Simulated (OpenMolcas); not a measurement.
## Co⁴⁺: multiconfigurational calculation

System: Co⁴⁺, among 6 point charges of −2.2 e at 2.1 Å, octahedron (Oh), whose field is part of the energies.
Method: state-averaged SS-CASPT2, IPEA shift 0.25, imaginary shift 0.1 hartree, closed shells 3s 3p correlated, active space 5 electrons in the shell 3d, basis ANO-RCC-VTZP, DKH2 scalar Hamiltonian, spin-orbit coupling by RASSI with atomic mean-field integrals (OpenMolcas).

Input:
```
&GATEWAY
Coord
1

Co 0.0 0.0 0.0
Basis=ANO-RCC-VTZP
Group=XYZ
NoMove
AngMom=0.0 0.0 0.0
AMFI
XField
3 Angstrom 0
2.100000 0.000000 0.000000 -2.200000
0.000000 2.100000 0.000000 -2.200000
0.000000 0.000000 2.100000 -2.200000
&SEWARD
&RASSCF
FileOrb=start.orb
Symmetry=1
Spin=6
nActEl=5 0 0
Inactive=3 6
Ras2=5 0
CIRoot=1 1 1
SDav=1
CIMx=300
Iter=120 100
PrWF=0.3
OrbListing=Nothing
MaxOrb=0
>>> COPY $Project.JobIph JOB001
&RASSCF
FileOrb=start.orb
Symmetry=1
Spin=4
nActEl=5 0 0
Inactive=3 6
Ras2=5 0
CIRoot=24 24 1
SDav=24
CIMx=300
Iter=120 100
PrWF=0.3
OrbListing=Nothing
MaxOrb=0
>>> COPY $Project.JobIph JOB002
&RASSCF
FileOrb=start.orb
Symmetry=1
Spin=2
nActEl=5 0 0
Inactive=3 6
Ras2=5 0
CIRoot=75 75 1
SDav=75
CIMx=300
Iter=120 100
PrWF=0.3
OrbListing=Nothing
MaxOrb=0
>>> COPY $Project.JobIph JOB003
&RASSI
NrOfJobIphs=3 1 24 75
1
1 2 3 4 5 6 7 8 9 10 11 12 13 14 15 16 17 18 19 20 21 22 23 24
1 2 3 4 5 6 7 8 9 10 11 12 13 14 15 16 17 18 19 20 21 22 23 24 25 26 27
28 29 30 31 32 33 34 35 36 37 38 39 40 41 42 43 44 45 46 47 48 49 50 51
52 53 54 55 56 57 58 59 60 61 62 63 64 65 66 67 68 69 70 71 72 73 74 75
IphNames
JOB001
JOB002
JOB003
EJob
SpinOrbit
DIPRint=1.0
SOCoupling=1000.0
Subsets=2
Property=9
'ANGMOM' 1 'ANGMOM' 2 'ANGMOM' 3 'MLTPL  1' 1 'MLTPL  1' 2 'MLTPL  1' 3
'AMFI' 1 'AMFI' 2 'AMFI' 3
SOProperty=3
'ANGMOM' 1 'ANGMOM' 2 'ANGMOM' 3
>>> COPY JOB001 $Project.JobIph
&CASPT2
Multistate=1 1
Frozen=2 3
IPEA=0.25
Imaginary=0.1
MaxIter=60
WThr=0.0 0.3 0.05
PrWF=0.5
NoMix
>>> COPY JOB002 $Project.JobIph
&CASPT2
Multistate=24 1 2 3 4 5 6 7 8 9 10 11 12 13 14 15 16 17 18 19 20 21 22
23 24
NoMult
Frozen=2 3
IPEA=0.25
Imaginary=0.1
MaxIter=60
WThr=0.0 0.3 0.05
PrWF=0.5
NoMix
>>> COPY JOB003 $Project.JobIph
&CASPT2
Multistate=75 1 2 3 4 5 6 7 8 9 10 11 12 13 14 15 16 17 18 19 20 21 22
23 24 25 26 27 28 29 30 31 32 33 34 35 36 37 38 39 40 41 42 43 44 45 46
47 48 49 50 51 52 53 54 55 56 57 58 59 60 61 62 63 64 65 66 67 68 69 70
71 72 73 74 75
NoMult
Frozen=2 3
IPEA=0.25
Imaginary=0.1
MaxIter=60
WThr=0.0 0.3 0.05
PrWF=0.5
NoMix
```

The file start.orb holds starting orbitals from an earlier step. A driver script formed the levels outside the program, from RASSI's spin-orbit matrix and the CASPT2 energies (for multi-state variants, the effective Hamiltonian), averaged over the components of each term or state. The log and the time are those of the CASPT2 step.

Run as:
```bash
OMP_NUM_THREADS=1 MOLCAS_MEM=1689 MOLCAS_PROJECT=a pymolcas a.inp > a.log  # once for each step of the input, in one work folder
```

Output (extracts):
```
--- CASPT2 ---
Orbital specifications:
      -----------------------

      Symmetry species                           1   2
                                                ag  au
      Frozen orbitals                            2   3
      Inactive orbitals                          1   3
      Active orbitals                            5   0
      Secondary orbitals                        22  23
      Deleted orbitals                           0   0
      Number of basis functions                 30  29
Type of calculation                        SS-CASPT2
      Fock operator                              state-specific
      IPEA shift                                 0.25
      Real shift                                 0.00
      Imaginary shift                            0.10
      The input orbitals will be transformed to quasi-canonical
Reference energy:       -1401.3468517264
      E2 (Non-variational):      -0.3340661656
      Shift correction:          -0.0000464325
      E2 (Variational):          -0.3341125981
      Total energy:           -1401.6809643245
      Residual norm:              0.0000002139
      Reference weight:           0.96613
      Contributions to the CASPT2 correlation energy
      Active & Virtual Only:         -0.0592656455
      One Inactive Excited:          -0.1767991360
      Two Inactive Excited:          -0.0980013842
::    CASPT2 Root  1     Total energy:  -1401.68096432
--- CASPT2 ---
Orbital specifications:
      -----------------------

      Symmetry species                           1   2
                                                ag  au
      Frozen orbitals                            2   3
      Inactive orbitals                          1   3
      Active orbitals                            5   0
      Secondary orbitals                        22  23
      Deleted orbitals                           0   0
      Number of basis functions                 30  29
Type of calculation                        SS-CASPT2
      Fock operator                              state-specific
      IPEA shift                                 0.25
      Real shift                                 0.00
      Imaginary shift                            0.10
      The input orbitals will be transformed to quasi-canonical
Reference energy:       -1401.1549760598
      E2 (Non-variational):      -0.3499969634
      Shift correction:          -0.0000530867
      E2 (Variational):          -0.3500500501
      Total energy:           -1401.5050261099
      Residual norm:              0.0000008034
      Reference weight:           0.96357
      Contributions to the CASPT2 correlation energy
      Active & Virtual Only:         -0.0672183602
      One Inactive Excited:          -0.1848796743
      Two Inactive Excited:          -0.0978989289
Reference energy:       -1401.1549760598
      E2 (Non-variational):      -0.3500816869
      Shift correction:          -0.0000530879
      E2 (Variational):          -0.3501347749
      Total energy:           -1401.5051108347
      Residual norm:              0.0000008020
      Reference weight:           0.96355
      Contributions to the CASPT2 correlation energy
      Active & Virtual Only:         -0.0672504311
      One Inactive Excited:          -0.1849282627
      Two Inactive Excited:          -0.0979029932
::    CASPT2 Root  1     Total energy:  -1401.50502611
::    CASPT2 Root  2     Total energy:  -1401.50511083
::    CASPT2 Root  3     Total energy:  -1401.50488463
::    CASPT2 Root  4     Total energy:  -1401.50386289
::    CASPT2 Root  5     Total energy:  -1401.50389606
::    CASPT2 Root  6     Total energy:  -1401.50385761
::    CASPT2 Root  7     Total energy:  -1401.50303550
::    CASPT2 Root  8     Total energy:  -1401.50303241
::    CASPT2 Root  9     Total energy:  -1401.50213989
::    CASPT2 Root 10     Total energy:  -1401.47928718
::    CASPT2 Root 11     Total energy:  -1401.47894130
::    CASPT2 Root 12     Total energy:  -1401.47918757
::    CASPT2 Root 13     Total energy:  -1401.46877977
::    CASPT2 Root 14     Total energy:  -1401.46877597
::    CASPT2 Root 15     Total energy:  -1401.46878185
::    CASPT2 Root 16     Total energy:  -1401.46746433
::    CASPT2 Root 17     Total energy:  -1401.46749414
::    CASPT2 Root 18     Total energy:  -1401.39075237
::    CASPT2 Root 19     Total energy:  -1401.39071309
::    CASPT2 Root 20     Total energy:  -1401.39040868
::    CASPT2 Root 21     Total energy:  -1401.38783655
::    CASPT2 Root 22     Total energy:  -1401.38783818
::    CASPT2 Root 23     Total energy:  -1401.38781716
::    CASPT2 Root 24     Total energy:  -1401.38796750
--- CASPT2 ---
Orbital specifications:
      -----------------------

      Symmetry species                           1   2
                                                ag  au
      Frozen orbitals                            2   3
      Inactive orbitals                          1   3
      Active orbitals                            5   0
      Secondary orbitals                        22  23
      Deleted orbitals                           0   0
      Number of basis functions                 30  29
Type of calculation                        SS-CASPT2
      Fock operator                              state-specific
      IPEA shift                                 0.25
      Real shift                                 0.00
      Imaginary shift                            0.10
      The input orbitals will be transformed to quasi-canonical
Reference energy:       -1401.0730738907
      E2 (Non-variational):      -0.3499401768
      Shift correction:          -0.0000516952
      E2 (Variational):          -0.3499918720
      Total energy:           -1401.4230657627
      Residual norm:              0.0000002138
      Reference weight:           0.96400
      Contributions to the CASPT2 correlation energy
      Active & Virtual Only:         -0.0654791619
      One Inactive Excited:          -0.1945455371
      Two Inactive Excited:          -0.0899154778
Reference energy:       -1401.0730738907
      E2 (Non-variational):      -0.3500044399
      Shift correction:          -0.0000517287
      E2 (Variational):          -0.3500561685
      Total energy:           -1401.4231300593
      Residual norm:              0.0000002099
      Reference weight:           0.96398
      Contributions to the CASPT2 correlation energy
      Active & Virtual Only:         -0.0654984718
      One Inactive Excited:          -0.1945943959
      Two Inactive Excited:          -0.0899115722
::    CASPT2 Root  1     Total energy:  -1401.42306576
::    CASPT2 Root  2     Total energy:  -1401.42313006
::    CASPT2 Root  3     Total energy:  -1401.42310114
::    CASPT2 Root  4     Total energy:  -1401.42269612
::    CASPT2 Root  5     Total energy:  -1401.42225849
::    CASPT2 Root  6     Total energy:  -1401.42232027
::    CASPT2 Root  7     Total energy:  -1401.42223728
::    CASPT2 Root  8     Total energy:  -1401.42269759
::    CASPT2 Root  9     Total energy:  -1401.42271032
::    CASPT2 Root 10     Total energy:  -1401.42344238
::    CASPT2 Root 11     Total energy:  -1401.42176294
::    CASPT2 Root 12     Total energy:  -1401.42162482
::    CASPT2 Root 13     Total energy:  -1401.42068076
::    CASPT2 Root 14     Total energy:  -1401.40449281
::    CASPT2 Root 15     Total energy:  -1401.40449582
::    CASPT2 Root 16     Total energy:  -1401.40492237
::    CASPT2 Root 17     Total energy:  -1401.40277890
::    CASPT2 Root 18     Total energy:  -1401.40274290
::    CASPT2 Root 19     Total energy:  -1401.39475902
::    CASPT2 Root 20     Total energy:  -1401.39471339
::    CASPT2 Root 21     Total energy:  -1401.39472710
::    CASPT2 Root 22     Total energy:  -1401.39250861
::    CASPT2 Root 23     Total energy:  -1401.38918486
::    CASPT2 Root 24     Total energy:  -1401.38918374
::    CASPT2 Root 25     Total energy:  -1401.38916613
::    CASPT2 Root 26     Total energy:  -1401.36933229
::    CASPT2 Root 27     Total energy:  -1401.36931065
::    CASPT2 Root 28     Total energy:  -1401.36934513
::    CASPT2 Root 29     Total energy:  -1401.36826656
::    CASPT2 Root 30     Total energy:  -1401.36822991
```

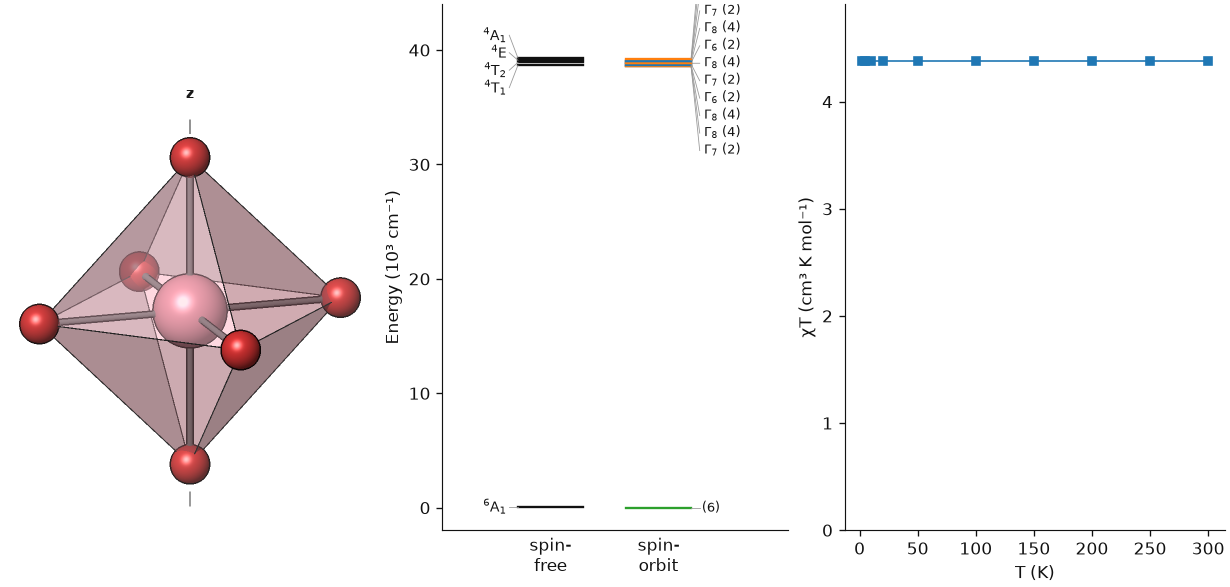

Figure 1. Co⁴⁺ (3d⁵) among 6 point charges of −2.2 e at 2.1 Å, arranged as: octahedron (Oh), with its levels and susceptibility. Labels give the representation in O, Td, D4 or D3 as the site allows (double group for half-integer spin) where it could be assigned and, in brackets, the degeneracy; spin-free states, where drawn, share the zero of the spin-orbit levels. Powder susceptibility by Van Vleck's formula. The ground level is 6-fold degenerate, 100 % from states of spin multiplicity 6. The next level lies at 38,600 cm⁻¹ (Γ₇). The lowest spin-free state is ⁶A₁, from the free-ion S term. χT is 4.38 cm³ K mol⁻¹ at 2 K and 4.38 at 300 K, an effective moment of 5.92 μB.

Key numbers:

```
                                 quantity                      value
                                  outcome                  converged
      energy of the lowest spin-free term        −1401.68096 hartree
    energy of the lowest spin-orbit level        −1401.68122 hartree
                CASPT2 correlation energy            −0.3341 hartree
largest spread among components of a term                 163.5 cm⁻¹
                  lowest reference weight                      0.955
                                 hardware  1 CPU thread, shared host
                                wall time                       13 s
```

Remarks:

The components of ²T2, which symmetry makes degenerate, are split by 163 cm⁻¹ in CASPT2, and those of 8 more by over 50 cm⁻¹. This is an artefact; the levels of such states rest on averages and are uncertain by about as much. Caveats: point charges lack covalency, field too small at true ligand charges; small active space favours high spin, ground spin may be wrong.
